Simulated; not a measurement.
Single-point calculation of HfPbO$_{4}$

- system: HfPbO$_{4}$ (Pmmn, 12 atoms in the cell)
- method: DFT, PBE, plane waves, PAW, no spin polarisation

The structure derives from an entry of the Crystallography Open Database. Figures and captions count atoms from 1; the log counts them from 0 in places.

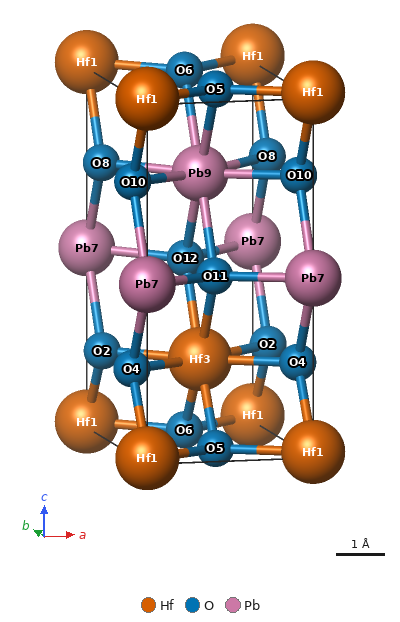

Fig. 1: The structure (ball-and-stick view of the cell of the calculation, seen slightly off an axis; atoms are numbered from 1 in the order of the input).

**The input**
```yaml
crystal:
  lattice:
    - [3.6035192122, 0.0, 0.0]
    - [0.0, 5.2444346206, 0.0]
    - [0.0, 0.0, 7.663613865]
  atoms:
    - { symbol: Hf, position: [0.0, 0.0, 0.0168565082] }
    - { symbol: O, position: [0.0, 0.7447000819, 0.2397620852] }
    - { symbol: Hf, position: [0.5, 0.5, 0.2331434918] }
    - { symbol: O, position: [0.0, 0.2552999181, 0.2397620852] }
    - { symbol: O, position: [0.5, 0.2447000819, 0.0102379148] }
    - { symbol: O, position: [0.5, 0.7552999181, 0.0102379148] }
    - { symbol: Pb, position: [0.0, 0.0, 0.5001199348] }
    - { symbol: O, position: [0.0, 0.7587416658, 0.7614421565] }
    - { symbol: Pb, position: [0.5, 0.5, 0.7498800652] }
    - { symbol: O, position: [0.0, 0.2412583342, 0.7614421565] }
    - { symbol: O, position: [0.5, 0.2587416658, 0.4885578435] }
    - { symbol: O, position: [0.5, 0.7412583342, 0.4885578435] }
  symmetry: { detect: false }
basis:
  ecutwfc: 420
kpoints:
  mp_grid: { grid: [10, 8, 6] }
hamiltonian:
  xc: pbe
scf:
  occupations: { method: fermi_dirac, width: 0.01 }
output:
  forces: true
  eigenvalues: true
  stress: true
```

Command:
```bash
dft run input.yaml --threads 2 --pin off --max-ram 5120MiB --backend cpu --events-out ev --progress --plain --runs-dir out
```

**Log**
```
Engine: dft, aarch64-unknown-linux-gnu
Pseudopotentials: kind: paw
Pseudopotential: Hf, paw, valence charge 26, recommended cutoff 420 eV (normal), Hf.paw
Pseudopotential: O, paw, valence charge 6, recommended cutoff 420 eV (normal), O.paw
Pseudopotential: Pb, paw, valence charge 14, recommended cutoff 420 eV (normal), Pb.paw
Functional definition: PBE
  parameter kappa = 0.804
  parameter beta = 0.06672455060314922
  exchange = pbe_x(kappa = kappa, mu = beta*pi^2/3)
  correlation = pbe_c(beta = beta)
Crystal: 12 atoms, lattice volume = 144.830 Å³
Basis set: ecut = 420 eV, 2833 PW (Γ), exchange–correlation on 50×72×108 points (8 copies of the dense FFT grid, shifted against one another)
Bands: 77, of which v1, the nominal top of the filled ones, is band 64 counted from 1 (63 counted from 0)
Symmetry: 1 space group operations
k-points: 244 of 480 (time reversal used)
Non-local potential: Hf, projectors of the file, l = 0: 3, l = 1: 2, l = 2: 2, l = 3: 3
Non-local potential: O, projectors of the file, l = 0: 2, l = 1: 2, l = 2: 1
Non-local potential: Pb, projectors of the file, l = 0: 2, l = 1: 2, l = 2: 2, l = 3: 2
PAW form: soft (Blöchl's): semilocal exchange-correlation on the pseudo side does not see the compensation charge
PAW one-centre angular grid: Hf, 590 points (default); XC on 64 Gauss nodes
PAW one-centre angular grid: O, 110 points (default); XC on 64 Gauss nodes
PAW one-centre angular grid: Pb, 590 points (default); XC on 64 Gauss nodes
Initial density: superposition of atomic densities (neutral atoms: chi_scale 0, normalization atom), corrected by the library's trained network
Initial wavefunctions: pseudopotential atomic-orbital guess
Functional: x = pbe(κ = 0.804, μ = 0.2195149727645171), c = pbe(β = 0.06672455060314922)
SCF iter   1: F=—  HF=-59799.271114 eV  |F-HF|=—  |Δ(HF+E_count)|=         —  Δρ=4.19e-3  dr2=2.39e-2  ethr=1.77e-3  ⟨swp⟩=6.2  Hψ=68931  notcnv=0  defer=34
preconditioner: auto → Resta (q_TF=auto, 2.673 Å⁻¹)  ε∞=5.1  [insulator: Δε(μ)=0.411 eV  Ē_g=16.879 eV  σ=0.010 eV  W_gap=1.00  n_scr=44 (ndim 8)  ℏωp=34.4 eV  f_vac=0.062  D(μ)=0.00/eV (n_scr^D=0)  ε∞_Penn≈5.1]
SCF iter   2: F=—  HF=-59799.265736 eV  |F-HF|=—  |Δ(HF+E_count)|=   5.38e-3  Δρ=2.19e-3  dr2=4.79e-3  ethr=1.86e-5  ⟨swp⟩=3.0  Hψ=38227  notcnv=0  defer=1637
SCF iter   3: F=—  HF=-59799.265933 eV  |F-HF|=—  |Δ(HF+E_count)|=   1.96e-4  Δρ=8.73e-4  dr2=9.38e-4  ethr=3.74e-6  ⟨swp⟩=2.1  Hψ=27996  notcnv=0  defer=905
automatic band count: iteration 3 solves 74 bands in place of 77: the levels show a gap, and the empty bands left out lie too high to hold charge; the band table lists the bands solved (type scf.n_extra_bands for more)
SCF iter   4: F=—  HF=-59799.265969 eV  |F-HF|=—  |Δ(HF+E_count)|=   3.60e-5  Δρ=3.42e-4  dr2=1.33e-4  ethr=7.33e-7  ⟨swp⟩=2.0  Hψ=34302  notcnv=0  defer=905
SCF iter   5: F=—  HF=-59799.266001 eV  |F-HF|=—  |Δ(HF+E_count)|=   3.22e-5  Δρ=1.31e-4  dr2=2.34e-5  ethr=1.04e-7  ⟨swp⟩=2.0  Hψ=26423  notcnv=0  defer=905
SCF iter   6: F=—  HF=-59799.265912 eV  |F-HF|=—  |Δ(HF+E_count)|=   8.93e-5  Δρ=4.82e-5  dr2=4.46e-6  ethr=1.83e-8  ⟨swp⟩=2.0  Hψ=29321  notcnv=0  defer=905
SCF iter   7: F=—  HF=-59799.265915 eV  |F-HF|=—  |Δ(HF+E_count)|=   3.11e-6  Δρ=3.28e-5  dr2=1.62e-6  ethr=3.49e-9  ⟨swp⟩=2.0  Hψ=28383  notcnv=0  defer=905
SCF iter   8: F=—  HF=-59799.265915 eV  |F-HF|=—  |Δ(HF+E_count)|=   1.35e-7  Δρ=1.48e-5  dr2=3.33e-7  ethr=1.26e-9  ⟨swp⟩=2.0  Hψ=32767  notcnv=0  defer=905
SCF iter   9: F=—  HF=-59799.265915 eV  |F-HF|=—  |Δ(HF+E_count)|=   2.17e-7  Δρ=1.84e-5  dr2=4.93e-7  ethr=7.81e-11  ⟨swp⟩=11.9  Hψ=83913  notcnv=0
SCF iter  10: F=-59799.265915 eV  HF=-59799.265915 eV  |F-HF|=8.23e-9  |Δ(HF+E_count)|=   3.99e-8  Δρ=3.75e-6  dr2=2.21e-8  ethr=7.81e-11  ⟨swp⟩=4.0  Hψ=72643  notcnv=0
SCF 1 converged in 10 iterations: F = -59799.265915 eV  dr2 = 2.21e-8
  greatest PAW one-centre occupation: 0.999 electrons in one spin orbital (limit 2), on the Hf atom at site 0 (counted from 0), in its partial waves of l = 3
```

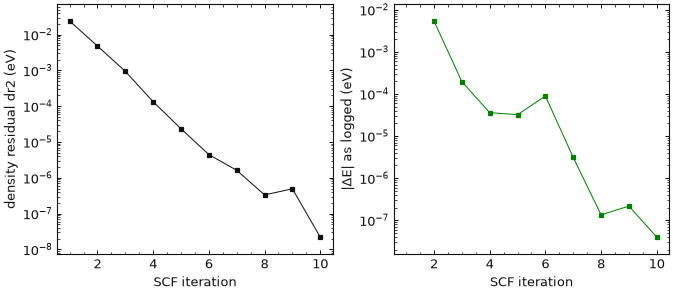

Fig. 2: Convergence of the self-consistent field: density residual dr2 and size of the energy change against the SCF iteration. The residual falls almost steadily, with no more than small rises.

```
SCF converged after 10 iterations
Free energy (F): -59799.265915 eV
Harris-Foulkes:  -59799.265915 eV  (|F-HF|=8.23e-9)
Internal energy: -59799.265915 eV  (E = F + TS)
E sigma→0 (E₀):  -59799.265915 eV
Fermi energy:    12.620827 eV
--- Per-component energies (eV) ---
  E_band       = -29.513284
  E_kinetic    = 2818.858773
  E_local      = -16834.566448  (includes V_loc(G=0)·N_el)
  E_nonlocal   = -1392.124650
  E_hartree    = 7525.952735
  E_xc         = -1621.558235
  E_vxc        = -1539.051807  (∫ρ·V_xc dr)
  E_paw        = -35949.711229  (= ΣΔE_a)
  E_vpaw       = 1865.445940  (= ΣTr[D̂ρ^β])
  E_aug_tail   = 0.019455  (compensation charges beyond the density's cutoff)
  E_ewald      = -14346.136316
  E_smearing   = -0.000000  (= −TS)
  E_closure    = 0.000000  (closes the sum)
  Σ components = -59799.265915   (vs F -59799.265915, Δ=0.00e0)
--- Forces (eV/Å), atoms counted from 1 ---
  atom   1  Hf     0.00000006     0.00004106     0.00086053
  atom   2  O      0.00000001     0.00102376     0.00170418
  atom   3  Hf    -0.00000003     0.00003987    -0.00077804
  atom   4  O      0.00000001    -0.00101490     0.00169558
  atom   5  O     -0.00000001     0.00101996    -0.00169368
  atom   6  O     -0.00000000    -0.00101315    -0.00169076
  atom   7  Pb     0.00000005    -0.00001799    -0.00180058
  atom   8  O      0.00000001     0.00040631    -0.00208849
  atom   9  Pb    -0.00000004    -0.00001612     0.00178821
  atom  10  O      0.00000001    -0.00041099    -0.00205402
  atom  11  O     -0.00000002     0.00039344     0.00207602
  atom  12  O     -0.00000001    -0.00040032     0.00204212
  max |Σ_I F_I| component: 6.11e-5 eV/Å
--- Stress (GPa, compression-positive) ---
       -0.005959      -0.000000       0.000000
       -0.000000       0.001016      -0.000013
        0.000000      -0.000013       0.001920
  P = ⅓ Tr σ = -0.0010 GPa (-0.010 kbar)
--- Band table (eV; the first three rows and the last of 244) ---
  k-point 0: bands = ["-48.5749", "-48.5657", "-17.3972", "-17.2864", "-17.2408", "-17.1713", "-17.1446", "-17.1085", "-6.1966", "-5.5915", "-5.1457", "-4.6324", "-4.5801", "-4.5035", "-4.2308", "-3.3345", "-3.2954", "-3.2210", "-3.1935", "-3.1658", "-3.1066", "-3.0713", "-2.9936", "-2.7350", "-2.4952", "-1.9209", "1.5183", "1.5195", "1.5244", "1.5280", "1.5290", "1.5397", "1.5430", "1.5481", "1.5538", "1.5556", "1.5591", "1.5720", "1.5756", "1.6783", "4.6082", "6.4774", "7.4432", "7.5973", "8.0108", "8.4065", "8.4691", "8.6206", "9.0017", "9.5330", "9.6798", "9.9459", "9.9976", "10.2547", "10.3684", "11.1413", "11.3379", "11.6341", "11.7054", "11.7181", "11.9185", "11.9463", "12.2882", "12.3673", "12.8161", "13.5976", "16.8983", "16.9299", "17.4192", "17.8154", "18.3054", "19.2504", "19.8491", "19.9399"]
  k-point 1: bands = ["-48.5749", "-48.5657", "-17.3972", "-17.2863", "-17.2409", "-17.1713", "-17.1446", "-17.1085", "-6.1604", "-5.6223", "-5.1741", "-4.6453", "-4.5666", "-4.4920", "-4.1980", "-3.3930", "-3.3345", "-3.2204", "-3.1935", "-3.1629", "-3.1066", "-3.0713", "-2.9815", "-2.6705", "-2.4928", "-1.9228", "1.5184", "1.5192", "1.5241", "1.5277", "1.5290", "1.5408", "1.5436", "1.5481", "1.5539", "1.5556", "1.5591", "1.5720", "1.5756", "1.6792", "4.6234", "6.3485", "7.4048", "7.7564", "8.0116", "8.4104", "8.4690", "8.5907", "9.0554", "9.4574", "9.7228", "9.9301", "10.0158", "10.1068", "10.6709", "11.1902", "11.3994", "11.4003", "11.5898", "11.6756", "11.8826", "11.9278", "12.2428", "12.3797", "13.0489", "13.6962", "16.8608", "16.9470", "17.3254", "17.8119", "18.2157", "19.1420", "19.4458", "20.1454"]
  k-point 2: bands = ["-48.5749", "-48.5657", "-17.3972", "-17.2863", "-17.2412", "-17.1713", "-17.1446", "-17.1085", "-6.0630", "-5.7160", "-5.2195", "-4.6547", "-4.5608", "-4.4730", "-4.1035", "-3.5811", "-3.3344", "-3.2193", "-3.1936", "-3.1583", "-3.1066", "-3.0712", "-2.9565", "-2.5695", "-2.4916", "-1.9267", "1.5184", "1.5187", "1.5237", "1.5270", "1.5290", "1.5427", "1.5448", "1.5481", "1.5541", "1.5557", "1.5591", "1.5720", "1.5754", "1.6810", "4.6567", "6.1434", "7.3759", "7.8792", "8.0133", "8.4177", "8.5337", "8.6518", "9.0808", "9.3511", "9.8293", "9.8579", "9.9007", "10.2899", "10.8658", "11.0302", "11.3053", "11.4904", "11.5287", "11.5958", "11.7928", "11.8739", "12.1506", "12.3918", "13.3384", "13.9245", "16.7963", "16.9814", "17.0889", "17.8043", "18.0310", "19.0698", "19.1381", "19.8698"]
  k-point 243: bands = ["-48.5661", "-48.5661", "-17.4133", "-17.4133", "-17.2507", "-17.2507", "-17.1734", "-17.1734", "-5.5764", "-5.5763", "-4.7253", "-4.7253", "-4.5609", "-4.5609", "-4.1645", "-4.1645", "-3.1914", "-3.1914", "-3.1525", "-3.1525", "-2.9709", "-2.9709", "-2.6400", "-2.6400", "-1.8120", "-1.8120", "1.5272", "1.5272", "1.5276", "1.5276", "1.5454", "1.5454", "1.5465", "1.5465", "1.5523", "1.5523", "1.5565", "1.5565", "1.5717", "1.5717", "4.8310", "4.8310", "7.3899", "7.3899", "8.0143", "8.0143", "8.9556", "8.9556", "9.3577", "9.3577", "9.5248", "9.5248", "10.1444", "10.1444", "10.3920", "10.3920", "10.6729", "10.6729", "10.9153", "10.9153", "11.7951", "11.7951", "11.9273", "11.9273", "15.0494", "15.0494", "17.1716", "17.1716", "17.4408", "17.4408", "19.3516", "19.3516", "19.4666", "19.4666"]
```

**Summary**

```json
{"quantity": "outcome", "value": "converged"}
{"quantity": "space group (tolerance 0.01 Å)", "value": "Pmmn (59)"}
{"quantity": "electrons treated", "value": "128"}
{"quantity": "free energy", "value": "−59799.2659 eV"}
{"quantity": "Fermi energy", "value": "12.621 eV"}
{"quantity": "gap on the k-point mesh", "value": "0.41 eV"}
{"quantity": "pressure", "value": "0.00 GPa"}
{"quantity": "largest force (length of the vector)", "value": "0.002 eV/Å"}
{"quantity": "hardware", "value": "2 threads of Arm Neoverse V1, 24 GiB of memory available, shared host"}
{"quantity": "wall time", "value": "4 min (CPU time 7.9 min)"}
{"quantity": "peak memory", "value": "1.8 GiB"}
```

**Remarks**

Settings chosen away from the usual ones: scf.occupations.method set to fermi_dirac (from gaussian); scf.occupations.width set to 0.01 (from 0.1); crystal.symmetry set to {"detect": false}. Spin–orbit coupling is left out, which matters for Hf and Pb.
